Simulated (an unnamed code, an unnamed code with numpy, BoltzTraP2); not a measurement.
# AgI (Iodargyrite): Seebeck coefficient, 300 K against p-type doping, fitted and tested on a withheld row

The database entry behind the starting cell is an old determination (1935), so it need not match the best structure at ambient conditions.

System: AgI (Iodargyrite), 2 Ag and 2 I in the cell, space group P6_3mc. Cell as run: a = 4.590, b = 4.590, c = 7.520 Å, angles 90.0, 90.0, 120.0°, 4 atoms. From the study “AgI (Iodargyrite): band edges, effective masses and transport”.

Method: DFT PBE, scalar-relativistic, plane waves, PAW (unnamed code). Settings shared by all rows: cutoff 420 eV, Gaussian occupations. Semilocal functionals usually give gaps that are too small, and light masses that are too light along with them. Spin–orbit coupling is left out, which can shift and split bands of the heavier elements. The cell is held at the given size, where this functional leaves a pressure of 1.8 GPa; gaps, masses and elastic constants belong to that cell.

Boltzmann transport in rigid bands with a constant relaxation time, without phonon drag. Mean of the diagonal.

The table, with one value held back:

| p-type doping (cm⁻³) | Seebeck coefficient, 300 K (μV/K) |
| --- | --- |
| 1.000e17 | 761.7 |
| 1.000e18 | ? |
| 3.000e18 | 469.1 |
| 1.000e19 | 366.7 |
| 3.000e19 | 275.7 |
| 1.000e20 | 184.1 |
| 3.000e20 | 117.9 |
| 1.000e21 | 64.4 |

Q: Choose a law, fit it, and give the withheld Seebeck coefficient, 300 K (p-type doping = 1.000e18 cm⁻³).

**Law.** For a non-degenerate semiconductor the Seebeck coefficient moves by (k/e) ln 10 = 198 μV/K for each decade of carriers, a straight line in log10 n. Only rows with |S| over 200 μV/K (a picked bound, near the onset of degeneracy) and past any maximum of |S| are used. In symbols, S = c0 + c1 log10 n, with Seebeck coefficient, 300 K in μV/K.

**Fit.** Least squares on 4 rows: the means are 18.4885 for log10 n and 468.3 for the value; the sums about the means are Sxx = 3.45453 and Sxy = -679.089. So c1 = Sxy/Sxx = -196.579 and c0 = 468.3 − c1 × 18.4885 = 4102.75.

| p-type doping (cm⁻³) | log10 n | computed | fit | computed − fit |
| --- | --- | --- | --- | --- |
| 1.000e17 | 17 | 761.7 | 760.91 | 0.79 |
| 3.000e18 | 18.477 | 469.1 | 470.56 | -1.46 |
| 1.000e19 | 19 | 366.7 | 367.75 | -1.05 |
| 3.000e19 | 19.477 | 275.7 | 273.98 | 1.72 |

The slope is -197 μV/K a decade, 99 % of the non-degenerate 198.

**Prediction.** At p-type doping = 1.000e18 cm⁻³, log10 n = 18, so the law predicts 564.33 μV/K. The computed value is 563.4 μV/K, 0.93 below the prediction (0.2 % of it). The row lies between fitted rows, so this is an interpolation. The miss is smaller than the rms residual of the fit, 1.31.

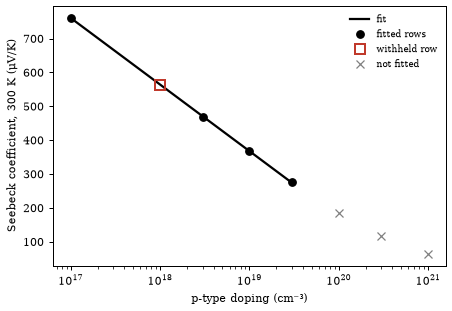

The rows, the fitted law and the withheld row.

Wall times in the study that this comes from, which may hold more runs than are used here (unnamed code, PBE, AgI, 4 atoms, cutoff 420 eV), all on 2 threads of AMD EPYC 9R45 (Zen 5), shared host:

| run | k-mesh | dense mesh | wall time |
| --- | --- | --- | --- |
| SCF | 6×6×4 | – | 1.5 s |
| relaxation of atoms | 9×9×4 | – | 12 s |
| SCF | 9×9×4 | – | 6.1 s |
| SCF, dense-mesh levels and bands, from a saved state | 9×9×4 | 18×18×8 | 18 s |
| SCF and states at listed k-points, from a saved state | 9×9×4 | – | 10 s |

[Hosts, paths, dates, database ids (printed as entryN), source tags and the programs' standing remarks are cut or masked in the printed files.]
